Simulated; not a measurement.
# BNH (quartet): PBE, BLYP, r2SCAN, B97M-V, PBE0, B3LYP over vertical spin and charge gaps, def2-QZVPP

How well do these functionals follow the top wave-function level for BNH (quartet) over vertical spin and charge gaps?

The runs use an electronic-structure code, Gaussian basis; def2-QZVPP, all electrons in the functionals.

Plan: PBE, BLYP, r2SCAN, B97M-V, PBE0, B3LYP, at charge 0, quartet; charge 0, doublet; charge 0, sextet; charge 1, triplet; charge 1, quintet.

## Step 1: The system

The geometry is a PBE0/def2-TZVP stationary point (not a proven minimum).

3 atoms, charge 0, spin multiplicity 4.

Atoms are counted from 1 here; the program's logs count them from 0.

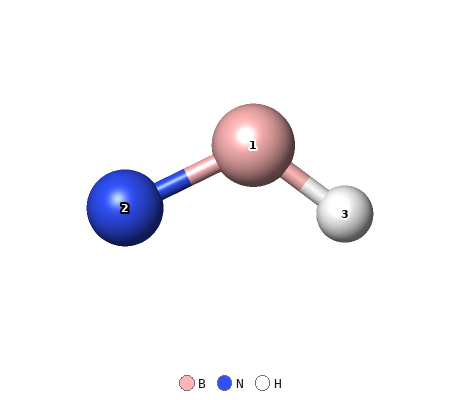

The structure; boron pink, nitrogen blue, hydrogen white; atoms are numbered from 1 in the order of the file.

No dispersion term is added; B97M-V holds VV10 nonlocal correlation. B3LYP takes the VWN-RPA correlation.

The geometry shown and the zero of energy belong to the point charge 0, quartet. The yardstick, UCCSD(T), and other wave-function levels (R restricted, U unrestricted, valence and pair active spaces) come from earlier runs.

## Step 2: PBE, charge 0, quartet

File in.yaml:

```yaml
crystal:
  periodic: [false, false, false]
  atoms:
    - {symbol: B, position_ang: [0.000000, -0.185227, 0.772970]}
    - {symbol: N, position_ang: [0.000000, 0.087426, -0.705019]}
    - {symbol: H, position_ang: [0.000000, 0.771807, 1.506451]}
basis:
  gaussian: {orbitals: "def2-QZVPP.json"}
magnetization: {spin_polarized: true, initial_magnetization: 3}
hamiltonian: {xc: {name: PBE}}
output: {orbitals: {seedname: orbitals}}
```

The run is started by

```console
$ dft run in.yaml --threads 1 --pin off --events-out ev --progress --plain --max-ram 2393MiB
```

Standard output (excerpt; [...] marks lines left out):

```text
Functional definition: PBE
  name "PBE"
  cite "Perdew, Burke & Ernzerhof, Phys. Rev. Lett. 77, 3865 (1996) doi:10.1103/PhysRevLett.77.3865"
  parent pbe
[...]
430 factors; their error is unknown
[...]
mean field -2174.10109183 eV, -79.8967414660 hartree, gradient 2.2e-5 eV, S^2 3.754094; 4 other end points of the search recorded, 0 dependent functions left out
reference -2174.10113332 eV, -79.8967429910 hartree; 8, 5 occupied and 136, 139 virtual orbitals, 430 factors
Total energy: -2174.10113332 eV, -79.8967429910 hartree
```

Run time: 4.2 s. Hardware: 1 thread of Arm Neoverse V1, shared host.

From the report: ⟨S²⟩ of the determinant 3.754 (pure quartet: 3.75).

## Step 3: PBE, charge 0, doublet

in.yaml, as its differences from that of step 2:

```diff
@@ -8,3 +8,3 @@
   gaussian: {orbitals: "def2-QZVPP.json"}
-magnetization: {spin_polarized: true, initial_magnetization: 3}
+magnetization: {spin_polarized: true, initial_magnetization: 1}
 hamiltonian: {xc: {name: PBE}}
```

The command is unchanged.

Standard output (excerpt; [...] marks lines left out):

```text
Functional definition: PBE
  name "PBE"
  cite "Perdew, Burke & Ernzerhof, Phys. Rev. Lett. 77, 3865 (1996) doi:10.1103/PhysRevLett.77.3865"
  parent pbe
[...]
430 factors; their error is unknown
[...]
mean field -2175.83399497 eV, -79.9604244818 hartree, gradient 1.6e-6 eV, S^2 0.759492; 4 other end points of the search recorded, 0 dependent functions left out
reference -2175.83403336 eV, -79.9604258928 hartree; 7, 6 occupied and 137, 138 virtual orbitals, 430 factors
Total energy: -2175.83403336 eV, -79.9604258928 hartree
```

Run time: 9 s. Hardware: 1 thread of Arm Neoverse V1, shared host.

From the report: ⟨S²⟩ of the determinant 0.759 (pure doublet: 0.75).

From charge 0, quartet: -167.2 kJ/mol.

## Step 4: PBE, charge 0, sextet

in.yaml, as its differences from that of step 3:

```diff
@@ -8,3 +8,3 @@
   gaussian: {orbitals: "def2-QZVPP.json"}
-magnetization: {spin_polarized: true, initial_magnetization: 1}
+magnetization: {spin_polarized: true, initial_magnetization: 5}
 hamiltonian: {xc: {name: PBE}}
```

Launched as before.

Standard output (excerpt; [...] marks lines left out):

```text
Functional definition: PBE
  name "PBE"
  cite "Perdew, Burke & Ernzerhof, Phys. Rev. Lett. 77, 3865 (1996) doi:10.1103/PhysRevLett.77.3865"
  parent pbe
[...]
430 factors; their error is unknown
[...]
mean field -2168.82559734 eV, -79.7028706196 hartree, gradient 8.1e-6 eV, S^2 8.753478; 0 other end points of the search recorded, 0 dependent functions left out
reference -2168.82564091 eV, -79.7028722206 hartree; 9, 4 occupied and 135, 140 virtual orbitals, 430 factors
Total energy: -2168.82564091 eV, -79.7028722206 hartree
```

It took 2 s on 1 thread of Arm Neoverse V1, shared host.

From the report: ⟨S²⟩ of the determinant 8.753 (pure sextet: 8.75).

From charge 0, quartet: +509.0 kJ/mol.

## Step 5: PBE, charge 1, triplet

in.yaml, as its differences from that of step 4:

```diff
@@ -8,3 +8,4 @@
   gaussian: {orbitals: "def2-QZVPP.json"}
-magnetization: {spin_polarized: true, initial_magnetization: 5}
+total_charge: 1
+magnetization: {spin_polarized: true, initial_magnetization: 2}
 hamiltonian: {xc: {name: PBE}}
```

The command is unchanged.

Standard output (excerpt; [...] marks lines left out):

```text
Functional definition: PBE
  name "PBE"
  cite "Perdew, Burke & Ernzerhof, Phys. Rev. Lett. 77, 3865 (1996) doi:10.1103/PhysRevLett.77.3865"
  parent pbe
[...]
430 factors; their error is unknown
[...]
mean field -2165.21579946 eV, -79.5702129942 hartree, gradient 6.9e-5 eV, S^2 2.010001; 0 other end points of the search recorded, 0 dependent functions left out
reference -2165.21583144 eV, -79.5702141693 hartree; 7, 5 occupied and 137, 139 virtual orbitals, 430 factors
Total energy: -2165.21583144 eV, -79.5702141693 hartree
```

Wall time 2.3 s (1 thread of Arm Neoverse V1, shared host).

From the report: ⟨S²⟩ of the determinant 2.010 (pure triplet: 2.00).

From charge 0, quartet: +857.3 kJ/mol.

## Step 6: PBE, charge 1, quintet

in.yaml, as its differences from that of step 5:

```diff
@@ -9,3 +9,3 @@
 total_charge: 1
-magnetization: {spin_polarized: true, initial_magnetization: 2}
+magnetization: {spin_polarized: true, initial_magnetization: 4}
 hamiltonian: {xc: {name: PBE}}
```

Same command.

Standard output (excerpt; [...] marks lines left out):

```text
Functional definition: PBE
  name "PBE"
  cite "Perdew, Burke & Ernzerhof, Phys. Rev. Lett. 77, 3865 (1996) doi:10.1103/PhysRevLett.77.3865"
  parent pbe
[...]
430 factors; their error is unknown
[...]
mean field -2161.73579316 eV, -79.4423251216 hartree, gradient 4.9e-5 eV, S^2 6.003351; 0 other end points of the search recorded, 0 dependent functions left out
reference -2161.73583026 eV, -79.4423264848 hartree; 8, 4 occupied and 136, 140 virtual orbitals, 430 factors
Total energy: -2161.73583026 eV, -79.4423264848 hartree
```

Wall time 1.9 s (1 thread of Arm Neoverse V1, shared host).

From the report: ⟨S²⟩ of the determinant 6.003 (pure quintet: 6.00).

From charge 0, quartet: +1193.1 kJ/mol.

## Step 7: BLYP, charge 0, quartet

File in.yaml:

```yaml
crystal:
  periodic: [false, false, false]
  atoms:
    - {symbol: B, position_ang: [0.000000, -0.185227, 0.772970]}
    - {symbol: N, position_ang: [0.000000, 0.087426, -0.705019]}
    - {symbol: H, position_ang: [0.000000, 0.771807, 1.506451]}
basis:
  gaussian: {orbitals: "def2-QZVPP.json"}
magnetization: {spin_polarized: true, initial_magnetization: 3}
hamiltonian: {xc: {name: BLYP}}
```

Launched as before.

Standard output (excerpt; [...] marks lines left out):

```text
Functional definition: BLYP
  name "BLYP"
  cite "Becke, Phys. Rev. A 38, 3098 (1988) doi:10.1103/PhysRevA.38.3098"
  cite "Lee, Yang & Parr, Phys. Rev. B 37, 785 (1988) doi:10.1103/PhysRevB.37.785"
[...]
430 factors; their error is unknown
[...]
mean field -2176.56567791 eV, -79.9873133340 hartree, gradient 1.6e-5 eV, S^2 3.754019; 4 other end points of the search recorded, 0 dependent functions left out
reference -2176.56595412 eV, -79.9873234846 hartree; 8, 5 occupied and 136, 139 virtual orbitals, 430 factors
Total energy: -2176.56595412 eV, -79.9873234846 hartree
```

Run time: 4.7 s. Hardware: 1 thread of Arm Neoverse V1, shared host.

From the report: ⟨S²⟩ of the determinant 3.754 (pure quartet: 3.75).

## Step 8: BLYP, charge 0, doublet

in.yaml, as its differences from that of step 7:

```diff
@@ -8,3 +8,3 @@
   gaussian: {orbitals: "def2-QZVPP.json"}
-magnetization: {spin_polarized: true, initial_magnetization: 3}
+magnetization: {spin_polarized: true, initial_magnetization: 1}
 hamiltonian: {xc: {name: BLYP}}
```

Launched as before.

Standard output (excerpt; [...] marks lines left out):

```text
Functional definition: BLYP
  name "BLYP"
  cite "Becke, Phys. Rev. A 38, 3098 (1988) doi:10.1103/PhysRevA.38.3098"
  cite "Lee, Yang & Parr, Phys. Rev. B 37, 785 (1988) doi:10.1103/PhysRevB.37.785"
[...]
430 factors; their error is unknown
[...]
mean field -2178.37241210 eV, -80.0537095910 hartree, gradient 8.4e-6 eV, S^2 0.758013; 4 other end points of the search recorded, 0 dependent functions left out
reference -2178.37268034 eV, -80.0537194486 hartree; 7, 6 occupied and 137, 138 virtual orbitals, 430 factors
Total energy: -2178.37268034 eV, -80.0537194486 hartree
```

Wall time 12 s (1 thread of Arm Neoverse V1, shared host).

From the report: ⟨S²⟩ of the determinant 0.758 (pure doublet: 0.75).

From charge 0, quartet: -174.3 kJ/mol.

## Step 9: BLYP, charge 0, sextet

in.yaml, as its differences from that of step 8:

```diff
@@ -8,3 +8,3 @@
   gaussian: {orbitals: "def2-QZVPP.json"}
-magnetization: {spin_polarized: true, initial_magnetization: 1}
+magnetization: {spin_polarized: true, initial_magnetization: 5}
 hamiltonian: {xc: {name: BLYP}}
```

The command is unchanged.

Standard output (excerpt; [...] marks lines left out):

```text
Functional definition: BLYP
  name "BLYP"
  cite "Becke, Phys. Rev. A 38, 3098 (1988) doi:10.1103/PhysRevA.38.3098"
  cite "Lee, Yang & Parr, Phys. Rev. B 37, 785 (1988) doi:10.1103/PhysRevB.37.785"
[...]
430 factors; their error is unknown
[...]
mean field -2171.03229014 eV, -79.7839650841 hartree, gradient 5.4e-5 eV, S^2 8.754169; 0 other end points of the search recorded, 0 dependent functions left out
reference -2171.03255434 eV, -79.7839747934 hartree; 9, 4 occupied and 135, 140 virtual orbitals, 430 factors
Total energy: -2171.03255434 eV, -79.7839747934 hartree
```

Wall time 2.1 s (1 thread of Arm Neoverse V1, shared host).

From the report: ⟨S²⟩ of the determinant 8.754 (pure sextet: 8.75).

From charge 0, quartet: +533.9 kJ/mol.

## Step 10: BLYP, charge 1, triplet

in.yaml, as its differences from that of step 9:

```diff
@@ -8,3 +8,4 @@
   gaussian: {orbitals: "def2-QZVPP.json"}
-magnetization: {spin_polarized: true, initial_magnetization: 5}
+total_charge: 1
+magnetization: {spin_polarized: true, initial_magnetization: 2}
 hamiltonian: {xc: {name: BLYP}}
```

Launched as before.

Standard output (excerpt; [...] marks lines left out):

```text
Functional definition: BLYP
  name "BLYP"
  cite "Becke, Phys. Rev. A 38, 3098 (1988) doi:10.1103/PhysRevA.38.3098"
  cite "Lee, Yang & Parr, Phys. Rev. B 37, 785 (1988) doi:10.1103/PhysRevB.37.785"
[...]
430 factors; their error is unknown
[...]
mean field -2167.82496467 eV, -79.6660980469 hartree, gradient 1.7e-5 eV, S^2 2.008403; 0 other end points of the search recorded, 0 dependent functions left out
reference -2167.82520236 eV, -79.6661067820 hartree; 7, 5 occupied and 137, 139 virtual orbitals, 430 factors
Total energy: -2167.82520236 eV, -79.6661067820 hartree
```

Wall time 2.5 s (1 thread of Arm Neoverse V1, shared host).

From the report: ⟨S²⟩ of the determinant 2.008 (pure triplet: 2.00).

From charge 0, quartet: +843.4 kJ/mol.

## Step 11: BLYP, charge 1, quintet

in.yaml, as its differences from that of step 10:

```diff
@@ -9,3 +9,3 @@
 total_charge: 1
-magnetization: {spin_polarized: true, initial_magnetization: 2}
+magnetization: {spin_polarized: true, initial_magnetization: 4}
 hamiltonian: {xc: {name: BLYP}}
```

The command is unchanged.

Standard output (excerpt; [...] marks lines left out):

```text
Functional definition: BLYP
  name "BLYP"
  cite "Becke, Phys. Rev. A 38, 3098 (1988) doi:10.1103/PhysRevA.38.3098"
  cite "Lee, Yang & Parr, Phys. Rev. B 37, 785 (1988) doi:10.1103/PhysRevB.37.785"
[...]
430 factors; their error is unknown
[...]
mean field -2164.21041112 eV, -79.5332656542 hartree, gradient 2.3e-5 eV, S^2 6.003963; 0 other end points of the search recorded, 0 dependent functions left out
reference -2164.21066093 eV, -79.5332748345 hartree; 8, 4 occupied and 136, 140 virtual orbitals, 430 factors
Total energy: -2164.21066093 eV, -79.5332748345 hartree
```

Run time: 2.3 s. Hardware: 1 thread of Arm Neoverse V1, shared host.

From the report: ⟨S²⟩ of the determinant 6.004 (pure quintet: 6.00).

From charge 0, quartet: +1192.1 kJ/mol.

## Step 12: r2SCAN, charge 0, quartet

in.yaml, as its differences from that of step 11:

```diff
@@ -8,4 +8,3 @@
   gaussian: {orbitals: "def2-QZVPP.json"}
-total_charge: 1
-magnetization: {spin_polarized: true, initial_magnetization: 4}
-hamiltonian: {xc: {name: BLYP}}
+magnetization: {spin_polarized: true, initial_magnetization: 3}
+hamiltonian: {xc: {name: r2SCAN}}
```

Launched as before.

Standard output (excerpt; [...] marks lines left out):

```text
Functional definition: r2SCAN
  name "r2SCAN"
  cite "Furness, Kaplan, Ning, Perdew & Sun, J. Phys. Chem. Lett. 11, 8208 (2020) doi:10.1021/acs.jpclett.0c02405"
  cite "Furness, Kaplan, Ning, Perdew & Sun, J. Phys. Chem. Lett. 11, 9248 (2020) doi:10.1021/acs.jpclett.0c03077"
  parent r2scan
[...]
430 factors; their error is unknown
[...]
mean field -2175.93354591 eV, -79.9640829116 hartree, gradient 3.3e-5 eV, S^2 3.757616; 1 other end points of the search recorded, 0 dependent functions left out
reference -2175.93356085 eV, -79.9640834606 hartree; 8, 5 occupied and 136, 139 virtual orbitals, 430 factors
Total energy: -2175.93356085 eV, -79.9640834606 hartree
```

Wall time 4.6 s (1 thread of Arm Neoverse V1, shared host).

From the report: ⟨S²⟩ of the determinant 3.758 (pure quartet: 3.75).

## Step 13: r2SCAN, charge 0, doublet

in.yaml, as its differences from that of step 12:

```diff
@@ -8,3 +8,3 @@
   gaussian: {orbitals: "def2-QZVPP.json"}
-magnetization: {spin_polarized: true, initial_magnetization: 3}
+magnetization: {spin_polarized: true, initial_magnetization: 1}
 hamiltonian: {xc: {name: r2SCAN}}
```

Same command.

Standard output (excerpt; [...] marks lines left out):

```text
Functional definition: r2SCAN
  name "r2SCAN"
  cite "Furness, Kaplan, Ning, Perdew & Sun, J. Phys. Chem. Lett. 11, 8208 (2020) doi:10.1021/acs.jpclett.0c02405"
  cite "Furness, Kaplan, Ning, Perdew & Sun, J. Phys. Chem. Lett. 11, 9248 (2020) doi:10.1021/acs.jpclett.0c03077"
  parent r2scan
[...]
430 factors; their error is unknown
[...]
mean field -2177.34215830 eV, -80.0158484620 hartree, gradient 4.6e-6 eV, S^2 1.066492; 5 other end points of the search recorded, 0 dependent functions left out
reference -2177.34217246 eV, -80.0158489824 hartree; 7, 6 occupied and 137, 138 virtual orbitals, 430 factors
Total energy: -2177.34217246 eV, -80.0158489824 hartree
```

Wall time 20 s (1 thread of Arm Neoverse V1, shared host).

From the report: ⟨S²⟩ of the determinant 1.066 (pure doublet: 0.75).

From charge 0, quartet: -135.9 kJ/mol.

## Step 14: r2SCAN, charge 0, sextet

in.yaml, as its differences from that of step 13:

```diff
@@ -8,3 +8,3 @@
   gaussian: {orbitals: "def2-QZVPP.json"}
-magnetization: {spin_polarized: true, initial_magnetization: 1}
+magnetization: {spin_polarized: true, initial_magnetization: 5}
 hamiltonian: {xc: {name: r2SCAN}}
```

Launched as before.

Standard output (excerpt; [...] marks lines left out):

```text
Functional definition: r2SCAN
  name "r2SCAN"
  cite "Furness, Kaplan, Ning, Perdew & Sun, J. Phys. Chem. Lett. 11, 8208 (2020) doi:10.1021/acs.jpclett.0c02405"
  cite "Furness, Kaplan, Ning, Perdew & Sun, J. Phys. Chem. Lett. 11, 9248 (2020) doi:10.1021/acs.jpclett.0c03077"
  parent r2scan
[...]
430 factors; their error is unknown
[...]
mean field -2170.87526930 eV, -79.7781946746 hartree, gradient 8.3e-5 eV, S^2 8.757453; 0 other end points of the search recorded, 0 dependent functions left out
reference -2170.87528736 eV, -79.7781953382 hartree; 9, 4 occupied and 135, 140 virtual orbitals, 430 factors
Total energy: -2170.87528736 eV, -79.7781953382 hartree
```

Run time: 3.9 s. Hardware: 1 thread of Arm Neoverse V1, shared host.

From the report: ⟨S²⟩ of the determinant 8.757 (pure sextet: 8.75).

From charge 0, quartet: +488.0 kJ/mol.

## Step 15: r2SCAN, charge 1, triplet

in.yaml, as its differences from that of step 14:

```diff
@@ -8,3 +8,4 @@
   gaussian: {orbitals: "def2-QZVPP.json"}
-magnetization: {spin_polarized: true, initial_magnetization: 5}
+total_charge: 1
+magnetization: {spin_polarized: true, initial_magnetization: 2}
 hamiltonian: {xc: {name: r2SCAN}}
```

The command is unchanged.

Standard output (excerpt; [...] marks lines left out):

```text
Functional definition: r2SCAN
  name "r2SCAN"
  cite "Furness, Kaplan, Ning, Perdew & Sun, J. Phys. Chem. Lett. 11, 8208 (2020) doi:10.1021/acs.jpclett.0c02405"
  cite "Furness, Kaplan, Ning, Perdew & Sun, J. Phys. Chem. Lett. 11, 9248 (2020) doi:10.1021/acs.jpclett.0c03077"
  parent r2scan
[...]
430 factors; their error is unknown
[...]
mean field -2166.83438449 eV, -79.6296948968 hartree, gradient 7.5e-5 eV, S^2 2.019999; 0 other end points of the search recorded, 0 dependent functions left out
reference -2166.83439465 eV, -79.6296952702 hartree; 7, 5 occupied and 137, 139 virtual orbitals, 430 factors
Total energy: -2166.83439465 eV, -79.6296952702 hartree
```

Wall time 4.3 s (1 thread of Arm Neoverse V1, shared host).

From the report: ⟨S²⟩ of the determinant 2.020 (pure triplet: 2.00).

From charge 0, quartet: +877.9 kJ/mol.

## Step 16: r2SCAN, charge 1, quintet

in.yaml, as its differences from that of step 15:

```diff
@@ -9,3 +9,3 @@
 total_charge: 1
-magnetization: {spin_polarized: true, initial_magnetization: 2}
+magnetization: {spin_polarized: true, initial_magnetization: 4}
 hamiltonian: {xc: {name: r2SCAN}}
```

Launched as before.

Standard output (excerpt; [...] marks lines left out):

```text
Functional definition: r2SCAN
  name "r2SCAN"
  cite "Furness, Kaplan, Ning, Perdew & Sun, J. Phys. Chem. Lett. 11, 8208 (2020) doi:10.1021/acs.jpclett.0c02405"
  cite "Furness, Kaplan, Ning, Perdew & Sun, J. Phys. Chem. Lett. 11, 9248 (2020) doi:10.1021/acs.jpclett.0c03077"
  parent r2scan
[...]
430 factors; their error is unknown
[...]
mean field -2163.78799162 eV, -79.5177420237 hartree, gradient 8.2e-5 eV, S^2 6.006971; 0 other end points of the search recorded, 0 dependent functions left out
reference -2163.78800365 eV, -79.5177424658 hartree; 8, 4 occupied and 136, 140 virtual orbitals, 430 factors
Total energy: -2163.78800365 eV, -79.5177424658 hartree
```

Run time: 3.9 s. Hardware: 1 thread of Arm Neoverse V1, shared host.

From the report: ⟨S²⟩ of the determinant 6.007 (pure quintet: 6.00).

From charge 0, quartet: +1171.9 kJ/mol.

## Step 17: B97M-V, charge 0, quartet

in.yaml, as its differences from that of step 16:

```diff
@@ -8,4 +8,3 @@
   gaussian: {orbitals: "def2-QZVPP.json"}
-total_charge: 1
-magnetization: {spin_polarized: true, initial_magnetization: 4}
-hamiltonian: {xc: {name: r2SCAN}}
+magnetization: {spin_polarized: true, initial_magnetization: 3}
+hamiltonian: {xc: {name: B97M-V}}
```

Same command.

Standard output (excerpt; [...] marks lines left out):

```text
Functional definition: B97M-V
  name "B97M-V"
  cite "Mardirossian & Head-Gordon, J. Chem. Phys. 142, 074111 (2015) doi:10.1063/1.4907719"
  cite "Becke, J. Chem. Phys. 107, 8554 (1997) doi:10.1063/1.475007"
  cite "Vydrov & Van Voorhis, J. Chem. Phys. 133, 244103 (2010) doi:10.1063/1.3521275"
  # Of w^i u^j: cxij and so on, Table III.
[...]
  gx(w, u) = cx00 + cx01*u + cx02*u^2 + (cx10 + cx11*u)*w
[...]
  gos(w, u) = cos00 + cos01*u + cos03*u^3 + cos10*w + cos32*w^3*u^2
[...]
      + integral(e_c_pw_mod_opposite_spin*gos(b97_w_opposite, b97_u_opposite)) + vv10(b, c)
430 factors; their error is unknown
[...]
mean field -2177.07506200 eV, -80.0060328539 hartree, gradient 1.7e-5 eV, S^2 3.757811; 1 other end points of the search recorded, 0 dependent functions left out
reference -2177.07512049 eV, -80.0060350035 hartree; 8, 5 occupied and 136, 139 virtual orbitals, 430 factors
Total energy: -2177.07512049 eV, -80.0060350035 hartree
```

Run time: 7.5 s. Hardware: 1 thread of Arm Neoverse V1, shared host.

From the report: ⟨S²⟩ of the determinant 3.758 (pure quartet: 3.75).

## Step 18: B97M-V, charge 0, doublet

in.yaml, as its differences from that of step 17:

```diff
@@ -8,3 +8,3 @@
   gaussian: {orbitals: "def2-QZVPP.json"}
-magnetization: {spin_polarized: true, initial_magnetization: 3}
+magnetization: {spin_polarized: true, initial_magnetization: 1}
 hamiltonian: {xc: {name: B97M-V}}
```

Launched as before.

Standard output (excerpt; [...] marks lines left out):

```text
Functional definition: B97M-V
  name "B97M-V"
  cite "Mardirossian & Head-Gordon, J. Chem. Phys. 142, 074111 (2015) doi:10.1063/1.4907719"
  cite "Becke, J. Chem. Phys. 107, 8554 (1997) doi:10.1063/1.475007"
  cite "Vydrov & Van Voorhis, J. Chem. Phys. 133, 244103 (2010) doi:10.1063/1.3521275"
  # Of w^i u^j: cxij and so on, Table III.
[...]
  gx(w, u) = cx00 + cx01*u + cx02*u^2 + (cx10 + cx11*u)*w
[...]
  gos(w, u) = cos00 + cos01*u + cos03*u^3 + cos10*w + cos32*w^3*u^2
[...]
      + integral(e_c_pw_mod_opposite_spin*gos(b97_w_opposite, b97_u_opposite)) + vv10(b, c)
430 factors; their error is unknown
[...]
mean field -2178.64205946 eV, -80.0636189485 hartree, gradient 2.6e-6 eV, S^2 0.937973; 6 other end points of the search recorded, 0 dependent functions left out
reference -2178.64211345 eV, -80.0636209326 hartree; 7, 6 occupied and 137, 138 virtual orbitals, 430 factors
Total energy: -2178.64211345 eV, -80.0636209326 hartree
```

Wall time 69 s (1 thread of Arm Neoverse V1, shared host); peak memory 0.26 GiB.

From the report: ⟨S²⟩ of the determinant 0.938 (pure doublet: 0.75).

From charge 0, quartet: -151.2 kJ/mol.

(Part 1 of 2 ends here.)
